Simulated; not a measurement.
## Run report: CH8OSi2, single-point calculation

System: CH8OSi2.
Method: RHF-CCSD(T), frozen core/def2-TZVPP.

The geometry comes from this level: PBE0-D4/def2-TZVP.

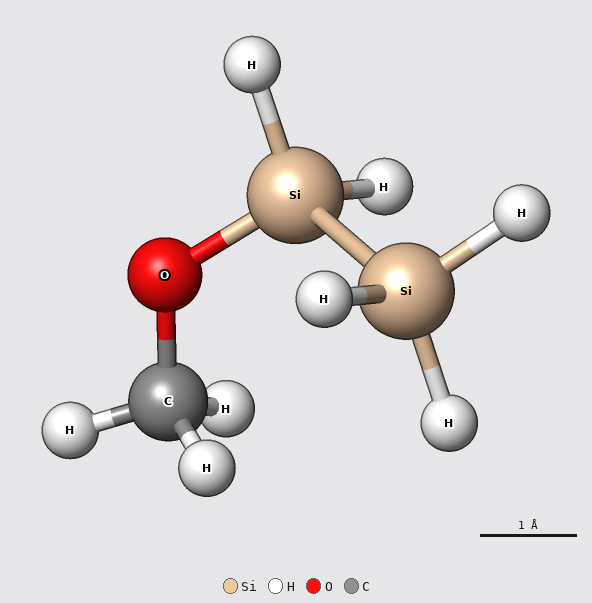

The structure as given in the input (ball-and-stick view, seen at a tilt). Bond lengths as drawn: C–H 1.09 to 1.10 Å, C–O 1.41 Å, H–Si 1.48 to 1.49 Å, O–Si 1.65 Å and Si–Si 2.35 Å.

### Key numbers

| quantity | value |
| --- | --- |
| outcome | converged |
| total energy | −18941.7118 eV |
| mean-field energy | −18921.3235 eV |
| CCSD correlation | −19.7030 eV |
| (T) correction | −0.6853 eV |
| T1 diagnostic | 0.012 |
| SCF solution under orbital rotations | stable |
| hardware | 8 threads of Arm Neoverse V1, 23 GiB of memory available, shared host |
| wall time | 66 s (CPU time 8.6 min) |
| peak memory | 5.6 GiB |

### Input file
```yaml
crystal:
  periodic: [false, false, false]
  atoms:
    - {symbol: Si, position_ang: [-0.952404, -1.026811, 0.040060]}
    - {symbol: H, position_ang: [-1.951862, -1.254956, -1.047174]}
    - {symbol: H, position_ang: [-1.042455, -2.134956, 1.023104]}
    - {symbol: Si, position_ang: [-1.437629, 1.029020, 1.070384]}
    - {symbol: O, position_ang: [0.577606, -1.085361, -0.568130]}
    - {symbol: C, position_ang: [1.019267, -0.230416, -1.595986]}
    - {symbol: H, position_ang: [-1.339524, 2.155241, 0.100479]}
    - {symbol: H, position_ang: [-2.829389, 0.993390, 1.599260]}
    - {symbol: H, position_ang: [-0.505808, 1.302318, 2.197998]}
    - {symbol: H, position_ang: [0.406922, -0.337073, -2.499232]}
    - {symbol: H, position_ang: [2.048469, -0.496193, -1.842114]}
    - {symbol: H, position_ang: [0.998120, 0.820851, -1.284906]}
basis:
  gaussian: {orbitals: def2-TZVPP}
correlation: {method: ccsd_t}
```

Launched with:
```bash
dft run in.yaml --threads 8 --pin off --events-out ev --progress --plain --max-ram 19148MiB
```

### Output
```
Functional definition: HF
  name "HF"
  cite "Fock, Z. Phys. 61, 126 (1930) doi:10.1007/BF01340294"
  parent pbe
  exchange = exact_x
  correlation = 0
1481 factors; integrals over basis functions are off by at most 1.0e-3 eV
mean field evaluation 1: about -18917.9681 eV, gradient 3.4e1 eV
mean field evaluation 2: about -18918.2396 eV, gradient 3.4e1 eV
mean field evaluation 4: about -18921.2504 eV, gradient 4.4e0 eV
mean field evaluation 8: about -18921.3232 eV, gradient 2.3e-1 eV
mean field evaluation 16: about -18921.3235 eV, gradient 2.0e-6 eV
mean field -18921.32349494 eV, -695.3458131054 hartree, gradient 2.0e-6 eV, S^2 0.000000; 0 other end points of the search recorded, 0 dependent functions left out
12 core orbitals not correlated: weight in the atoms' cores, before any rotation towards them, 1.000 or more for the frozen orbitals, at most 0.000 for the correlated occupied ones
reference -18921.32349494 eV, -695.3458131054 hartree; 13, 13 occupied and 233, 233 virtual orbitals, 1481 factors
second order -18.14123370 eV of doubles, -0.00000000 eV of singles
cycle   1  -19.05050487 eV  change   -9.1e-1 eV  update   1.0e-1
cycle   2  -19.60576357 eV  change   -5.6e-1 eV  update   3.1e-2
cycle   3  -19.71389468 eV  change   -1.1e-1 eV  update   1.5e-2
cycle   4  -19.70419976 eV  change    9.7e-3 eV  update   3.7e-3
cycle   5  -19.70313655 eV  change    1.1e-3 eV  update   1.6e-3
cycle   6  -19.70331580 eV  change   -1.8e-4 eV  update   4.5e-4
cycle   7  -19.70304771 eV  change    2.7e-4 eV  update   1.8e-4
cycle   8  -19.70301523 eV  change    3.2e-5 eV  update   5.7e-5
cycle   9  -19.70304322 eV  change   -2.8e-5 eV  update   2.4e-5
```

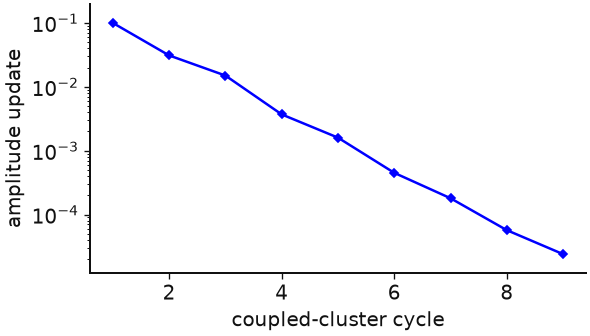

Convergence of the coupled-cluster equations: amplitude update against the coupled-cluster cycle. The residual falls at every step.

```
perturbative correction -0.68525513 eV, -0.0251826615 hartree
Total energy: -18941.71179329 eV, -696.0950692500 hartree
```
